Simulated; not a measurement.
## Run report: C₂H₅ClSi, geometry relaxation (part 1 of 2)

The run: geometry relaxation of C₂H₅ClSi, SMILES C#C.[SiH3]Cl. Method and program: RKS PBE-D4/def2-SVP.

Figures and captions count atoms from 1; the log counts them from 0 in places.

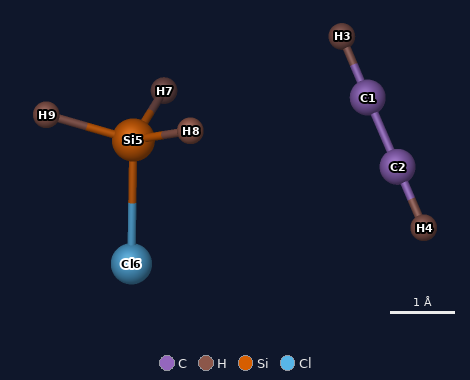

**Figure 1.** The structure as given in the input (ball-and-stick view, seen at a tilt; atoms are numbered from 1 in the order of the input). Bond lengths as drawn: Cl–Si 2.01 Å, C–C 1.19 Å, C–H 1.05 Å and H–Si 1.46 Å.

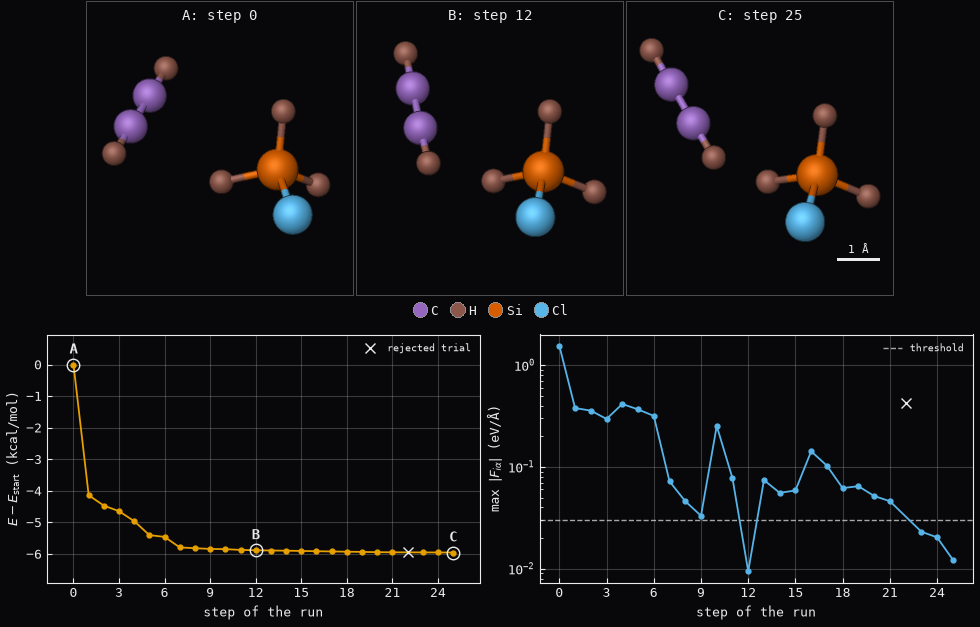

**Figure 2.** Frames of the relaxation (ball-and-stick view, seen at an oblique angle) above the curves, on which the letters mark them (the first geometry is step 0 here and step 1 in the log).

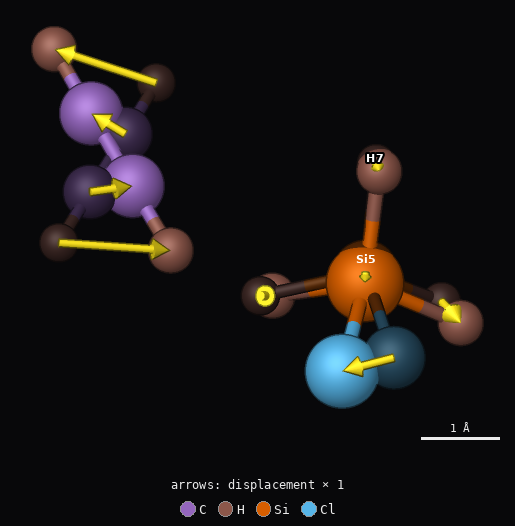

**Figure 3.** Start (faint) and end (solid) with the displacements as yellow arrows, at true length (ball-and-stick view, seen at an oblique angle). The two geometries are laid on each other by the best rigid fit. The energy falls by 5.95 kcal/mol in 25 geometry steps. Largest force component: 1.5 eV/Å at the start, 0.012 eV/Å at the end. The line search rejected the trial step at point 22 (counted from 0) and went back. The largest move after the best rigid fit is that of H4, 1.50 Å. Largest moves by element: H 1.50 Å, Cl 0.70 Å, C 0.59 Å, Si 0.14 Å. Among the contacts that change: Si5–Cl6 2.010 → 2.093 Å, Si5–H7 1.458 → 1.498 Å, C1–H3 1.051 → 1.082 Å, C1–C2 1.194 → 1.221 Å. (Atoms are counted from 1 in the order of the input.)

These pictures come from the run below.

The input:
```yaml
crystal:
  periodic: [false, false, false]
  atoms:
    - {symbol: C, position_ang: [-0.459100, -0.439700, -1.953000]}
    - {symbol: C, position_ang: [0.428100, 0.230500, -2.387500]}
    - {symbol: H, position_ang: [-1.243300, -1.029600, -1.576900]}
    - {symbol: H, position_ang: [1.209800, 0.819100, -2.768300]}
    - {symbol: Si, position_ang: [-0.114500, 0.057000, 1.727800]}
    - {symbol: Cl, position_ang: [1.842200, 0.500900, 1.839200]}
    - {symbol: H, position_ang: [-0.237000, -1.316900, 1.254600]}
    - {symbol: H, position_ang: [-0.741700, 0.990200, 0.799500]}
    - {symbol: H, position_ang: [-0.684500, 0.188500, 3.064600]}
basis:
  gaussian: {orbitals: def2-SVP}
hamiltonian: {xc: pbe, dispersion: d4}
relax: {f_tol: 0.03, max_steps: 250}
```

Run as:
```bash
dft run in.yaml --threads 4 --pin off --events-out ev --progress --plain --max-ram 9574MiB
```

Output:
```
Functional definition: PBE
  name "PBE"
  cite "Perdew, Burke & Ernzerhof, Phys. Rev. Lett. 77, 3865 (1996) doi:10.1103/PhysRevLett.77.3865"
  parent pbe
  parameter kappa = 0.804
  parameter beta = 0.06672455060314922
  exchange = pbe_x(kappa = kappa, mu = beta*pi^2/3)
  correlation = pbe_c(beta = beta)
997 factors; their error is unknown
mean field evaluation 1: about -22528.6319 eV, gradient 4.1e1 eV
mean field evaluation 2: about -22527.3812 eV, gradient 4.8e1 eV
mean field evaluation 4: about -22533.7269 eV, gradient 7.5e-1 eV
mean field evaluation 8: about -22533.7265 eV, gradient 2.2e-2 eV
mean field evaluation 16: about -22533.6714 eV, gradient 2.5e-5 eV
mean field -22533.67136941 eV, -828.0971489548 hartree, gradient 2.5e-5 eV, S^2 0.000000; 0 other end points of the search recorded, 0 dependent functions left out
the calculation of the forces begins
reference -22533.67140429 eV, -828.0971502367 hartree; 24, 24 occupied and 65, 65 virtual orbitals, 997 factors
relax step   1: F+E_penalty+E_count = -22533.82371443 eV  Δ(F+E_penalty+E_count) = +0.000e0 eV  max|allowed force component| = 1.549e0 eV/Å  Δτ_max = 0.0000 Å  (26 SCF iters, accepted)
these checks for a lower state are left out or cut short: starts, cluster_reference, orbital_swaps, neighbouring_geometries, increment
997 factors; their error is unknown
mean field -22533.84949765 eV, -828.1036950469 hartree, gradient 9.9e-6 eV, S^2 0.000000; 0 other end points of the search recorded, 0 dependent functions left out
[... from here on the field's lines of each further geometry are left out, up to the last ...]
relax step   2: F+E_penalty+E_count = -22534.00321950 eV  Δ(F+E_penalty+E_count) = -1.795e-1 eV  max|allowed force component| = 3.782e-1 eV/Å  Δτ_max = 0.1452 Å  (28 SCF iters, accepted)
relax step   3: F+E_penalty+E_count = -22534.01748716 eV  Δ(F+E_penalty+E_count) = -1.427e-2 eV  max|allowed force component| = 3.572e-1 eV/Å  Δτ_max = 0.1371 Å  (28 SCF iters, accepted)
relax step   4: F+E_penalty+E_count = -22534.02513378 eV  Δ(F+E_penalty+E_count) = -7.647e-3 eV  max|allowed force component| = 2.958e-1 eV/Å  Δτ_max = 0.1548 Å  (27 SCF iters, accepted)
relax step   5: F+E_penalty+E_count = -22534.03885474 eV  Δ(F+E_penalty+E_count) = -1.372e-2 eV  max|allowed force component| = 4.148e-1 eV/Å  Δτ_max = 0.1950 Å  (26 SCF iters, accepted)
relax step   6: F+E_penalty+E_count = -22534.05802376 eV  Δ(F+E_penalty+E_count) = -1.917e-2 eV  max|allowed force component| = 3.671e-1 eV/Å  Δτ_max = 0.1941 Å  (26 SCF iters, accepted)
relax step   7: F+E_penalty+E_count = -22534.06041766 eV  Δ(F+E_penalty+E_count) = -2.394e-3 eV  max|allowed force component| = 3.169e-1 eV/Å  Δτ_max = 0.1951 Å  (27 SCF iters, accepted)
relax step   8: F+E_penalty+E_count = -22534.07492356 eV  Δ(F+E_penalty+E_count) = -1.451e-2 eV  max|allowed force component| = 7.204e-2 eV/Å  Δτ_max = 0.0949 Å  (28 SCF iters, accepted)
relax step   9: F+E_penalty+E_count = -22534.07595196 eV  Δ(F+E_penalty+E_count) = -1.028e-3 eV  max|allowed force component| = 4.599e-2 eV/Å  Δτ_max = 0.0409 Å  (28 SCF iters, accepted)
relax step  10: F+E_penalty+E_count = -22534.07696151 eV  Δ(F+E_penalty+E_count) = -1.010e-3 eV  max|allowed force component| = 3.311e-2 eV/Å  Δτ_max = 0.0431 Å  (28 SCF iters, accepted)
relax step  11: F+E_penalty+E_count = -22534.07722516 eV  Δ(F+E_penalty+E_count) = -2.637e-4 eV  max|allowed force component| = 2.523e-1 eV/Å  Δτ_max = 0.1404 Å  (26 SCF iters, accepted)
relax step  12: F+E_penalty+E_count = -22534.07833387 eV  Δ(F+E_penalty+E_count) = -1.109e-3 eV  max|allowed force component| = 7.740e-2 eV/Å  Δτ_max = 0.0278 Å  (29 SCF iters, accepted)
relax step  13: F+E_penalty+E_count = -22534.07877253 eV  Δ(F+E_penalty+E_count) = -4.387e-4 eV  max|allowed force component| = 9.419e-3 eV/Å  Δτ_max = 0.0310 Å  (26 SCF iters, accepted)
relax step  14: F+E_penalty+E_count = -22534.07913265 eV  Δ(F+E_penalty+E_count) = -3.601e-4 eV  max|allowed force component| = 7.417e-2 eV/Å  Δτ_max = 0.0993 Å  (28 SCF iters, accepted)
relax step  15: F+E_penalty+E_count = -22534.07939305 eV  Δ(F+E_penalty+E_count) = -2.604e-4 eV  max|allowed force component| = 5.560e-2 eV/Å  Δτ_max = 0.0365 Å  (27 SCF iters, accepted)
relax step  16: F+E_penalty+E_count = -22534.07974192 eV  Δ(F+E_penalty+E_count) = -3.489e-4 eV  max|allowed force component| = 5.864e-2 eV/Å  Δτ_max = 0.0365 Å  (27 SCF iters, accepted)
relax step  17: F+E_penalty+E_count = -22534.08011152 eV  Δ(F+E_penalty+E_count) = -3.696e-4 eV  max|allowed force component| = 1.422e-1 eV/Å  Δτ_max = 0.0845 Å  (27 SCF iters, accepted)
relax step  18: F+E_penalty+E_count = -22534.08041726 eV  Δ(F+E_penalty+E_count) = -3.057e-4 eV  max|allowed force component| = 1.028e-1 eV/Å  Δτ_max = 0.0287 Å  (28 SCF iters, accepted)
relax step  19: F+E_penalty+E_count = -22534.08078971 eV  Δ(F+E_penalty+E_count) = -3.725e-4 eV  max|allowed force component| = 6.186e-2 eV/Å  Δτ_max = 0.0702 Å  (26 SCF iters, accepted)
relax step  20: F+E_penalty+E_count = -22534.08107481 eV  Δ(F+E_penalty+E_count) = -2.851e-4 eV  max|allowed force component| = 6.461e-2 eV/Å  Δτ_max = 0.0529 Å  (27 SCF iters, accepted)
relax step  21: F+E_penalty+E_count = -22534.08140612 eV  Δ(F+E_penalty+E_count) = -3.313e-4 eV  max|allowed force component| = 5.179e-2 eV/Å  Δτ_max = 0.0647 Å  (27 SCF iters, accepted)
relax step  22: F+E_penalty+E_count = -22534.08159191 eV  Δ(F+E_penalty+E_count) = -1.858e-4 eV  max|allowed force component| = 4.600e-2 eV/Å  Δτ_max = 0.0560 Å  (27 SCF iters, accepted)
relax step  23: F+E_penalty+E_count = -22534.08062832 eV  Δ(F+E_penalty+E_count) = +9.636e-4 eV  max|allowed force component| = 4.230e-1 eV/Å  Δτ_max = 0.0197 Å  (28 SCF iters, rejected (line search))
relax step  24: F+E_penalty+E_count = -22534.08172083 eV  Δ(F+E_penalty+E_count) = -1.289e-4 eV  max|allowed force component| = 2.306e-2 eV/Å  Δτ_max = 0.0096 Å  (29 SCF iters, accepted)
relax step  25: F+E_penalty+E_count = -22534.08183005 eV  Δ(F+E_penalty+E_count) = -1.092e-4 eV  max|allowed force component| = 2.031e-2 eV/Å  Δτ_max = 0.0374 Å  (27 SCF iters, accepted)
the calculation of the forces begins
reference -22533.92139553 eV, -828.1063372451 hartree; 24, 24 occupied and 65, 65 virtual orbitals, 997 factors
relax step  26: F+E_penalty+E_count = -22534.08188120 eV  Δ(F+E_penalty+E_count) = -5.115e-5 eV  max|allowed force component| = 1.225e-2 eV/Å  Δτ_max = 0.0462 Å  (26 SCF iters, accepted)
997 factors; their error is unknown
mean field -22533.92136140 eV, -828.1063359909 hartree, gradient 1.0e-5 eV, S^2 0.000000; 1 other end points of the search recorded, 0 dependent functions left out
the calculation of the forces begins
reference -22533.92139553 eV, -828.1063372451 hartree; 24, 24 occupied and 65, 65 virtual orbitals, 997 factors
Total energy: -22534.08191533 eV, -828.1122362390 hartree
Atom 0 at    -0.633826    -0.561818    -2.423725 Å, force    -0.000415    -0.000909    -0.000795 eV/Å
Atom 1 at     0.334208    -0.065636    -1.870154 Å, force    -0.008710     0.000066     0.000706 eV/Å
Atom 2 at    -1.488771    -1.001036    -2.920356 Å, force     0.010564     0.004643     0.004239 eV/Å
Atom 3 at     1.180502     0.373083    -1.354210 Å, force    -0.001827    -0.004366    -0.006029 eV/Å
Atom 4 at    -0.000863     0.200630     1.741224 Å, force     0.005911    -0.001783    -0.012250 eV/Å
Atom 5 at     1.877066     0.963158     1.219490 Å, force     0.001889     0.001953     0.006852 eV/Å
Atom 6 at    -0.071046    -1.235042     1.319134 Å, force    -0.003887    -0.000993     0.002926 eV/Å
Atom 7 at    -1.056569     1.014348     1.057771 Å, force    -0.005813    -0.000107     0.001890 eV/Å
Atom 8 at    -0.140702     0.312313     3.230826 Å, force     0.002289     0.001497     0.002461 eV/Å
Dipole moment:    -0.273549    -0.108995     0.094390 e Å
```

Trajectory as extended XYZ (Å, eV, eV/Å), 26 frames, from step=1 to step=26:
```
9
Properties=species:S:1:pos:R:3:forces:R:3 step=1 energy=-22533.82371
C    -0.4591   -0.4397   -1.9530   -1.1854  -0.8923   0.5589
C     0.4281    0.2305   -2.3875    1.1501   0.8530  -0.5222
H    -1.2433   -1.0296   -1.5769   -0.9363  -0.7127   0.4482
H     1.2098    0.8191   -2.7683    0.9801   0.7377  -0.4665
Si   -0.1145    0.0570    1.7278   -0.4711  -0.0748  -0.0924
Cl    1.8422    0.5009    1.8392    1.5486   0.3584   0.0784
H    -0.2370   -1.3169    1.2546   -0.2071  -0.7685  -0.2598
H    -0.7417    0.9902    0.7995   -0.4647   0.4573  -0.4578
H    -0.6845    0.1885    3.0646   -0.4142   0.0419   0.7132
9
Properties=species:S:1:pos:R:3:forces:R:3 step=2 energy=-22534.00322
C    -0.4955   -0.4728   -1.9402    0.3782   0.2886  -0.1734
C     0.4336    0.2320   -2.3091   -0.3747  -0.3032   0.1797
H    -1.3160   -1.0930   -1.6214   -0.1352  -0.1090   0.0478
H     1.2525    0.8517   -2.6335    0.1467   0.1088  -0.0422
Si   -0.0817    0.0733    1.6899    0.1062   0.0413  -0.0381
Cl    1.9539    0.5363    1.7935   -0.1969  -0.0427  -0.0388
H    -0.2701   -1.3241    1.2090    0.0699  -0.1913  -0.0710
H    -0.7830    1.0081    0.7685   -0.0079   0.1687  -0.1108
H    -0.6937    0.1885    3.0433    0.0135   0.0389   0.2468
9
Properties=species:S:1:pos:R:3:forces:R:3 step=3 energy=-22534.01749
C    -0.5206   -0.4977   -1.9491    0.3572   0.2725  -0.1288
C     0.4270    0.2232   -2.2398   -0.3433  -0.2809   0.1258
H    -1.3608   -1.1349   -1.6969    0.0812   0.0552  -0.0290
H     1.2659    0.8606   -2.4973   -0.0746  -0.0612   0.0438
Si   -0.0873    0.0828    1.6649    0.0790   0.0191   0.0011
Cl    1.9469    0.5447    1.7468   -0.0782  -0.0129  -0.0388
H    -0.2443   -1.3285    1.1761   -0.0212   0.0352   0.0092
H    -0.7715    1.0469    0.7436   -0.0137  -0.0176   0.0397
H    -0.6554    0.2029    3.0517    0.0136  -0.0094  -0.0230
9
Properties=species:S:1:pos:R:3:forces:R:3 step=4 energy=-22534.02513
C    -0.5388   -0.5200   -1.9617    0.2958   0.2236  -0.0748
C     0.4239    0.2114   -2.1634   -0.2744  -0.2279   0.0643
H    -1.3938   -1.1677   -1.7867    0.1557   0.1125  -0.0347
H     1.2777    0.8598   -2.3430   -0.1490  -0.1205   0.0585
Si   -0.0771    0.0961    1.6486   -0.0020  -0.0031  -0.0691
Cl    1.9563    0.5608    1.6584   -0.0438  -0.0056   0.0009
H    -0.2442   -1.3143    1.1584   -0.0228   0.0464   0.0255
H    -0.7800    1.0631    0.7436   -0.0258  -0.0261   0.0563
H    -0.6240    0.2109    3.0459    0.0663   0.0008  -0.0269
9
Properties=species:S:1:pos:R:3:forces:R:3 step=5 energy=-22534.03885
C    -0.5439   -0.5429   -1.9724    0.4148   0.3115  -0.0440
C     0.4357    0.1929   -2.0663   -0.3873  -0.3074   0.0278
H    -1.4145   -1.1951   -1.8909    0.2754   0.2011  -0.0292
H     1.3053    0.8468   -2.1504   -0.2681  -0.2137   0.0608
Si   -0.0803    0.1110    1.6112   -0.0408   0.0161   0.0610
Cl    1.9501    0.5820    1.5206   -0.0354  -0.0003  -0.0550
H    -0.2784   -1.2983    1.1344   -0.0115   0.0349   0.0076
H    -0.8500    1.0828    0.7659    0.0115  -0.0361   0.0515
H    -0.5240    0.2207    3.0479    0.0415  -0.0061  -0.0804
9
Properties=species:S:1:pos:R:3:forces:R:3 step=6 energy=-22534.05802
C    -0.5250   -0.5525   -1.9819    0.3671   0.2766  -0.0037
C     0.4639    0.1746   -2.0008   -0.3526  -0.2675  -0.0165
H    -1.4030   -1.1965   -1.9660    0.2247   0.1599  -0.0088
H     1.3410    0.8204   -2.0170   -0.2191  -0.1752   0.0412
Si   -0.0999    0.1199    1.6062    0.0503   0.0683  -0.0334
Cl    1.9200    0.6019    1.3299   -0.1455  -0.0252   0.0374
H    -0.3289   -1.2828    1.1291   -0.0176   0.0066   0.0277
H    -0.9327    1.0959    0.8261    0.0077  -0.0444   0.0672
H    -0.4354    0.2190    3.0744    0.0850   0.0008  -0.1110
9
Properties=species:S:1:pos:R:3:forces:R:3 step=7 energy=-22534.06042
C    -0.5009   -0.5577   -1.9986    0.3104   0.2328   0.0384
C     0.5001    0.1463   -1.9207   -0.3169  -0.2187  -0.0917
H    -1.3881   -1.1809   -2.0677    0.1503   0.1013   0.0065
H     1.3870    0.7704   -1.8479   -0.1609  -0.1242   0.0108
Si   -0.1272    0.1295    1.5671    0.1261   0.1689   0.2871
Cl    1.8713    0.6416    1.1451   -0.2831  -0.0600   0.0119
H    -0.4085   -1.2789    1.1357    0.0399   0.0316  -0.0230
H    -1.0763    1.1010    0.9087    0.1643  -0.1078   0.0576
H    -0.2575    0.2287    3.0782   -0.0300  -0.0239  -0.2976
```

Time and hardware: the run behind this (9 atoms in its input) needed 19 s of wall time on 4 threads of Arm Neoverse V2. The host was shared, so the time is rough. The program was a development build.
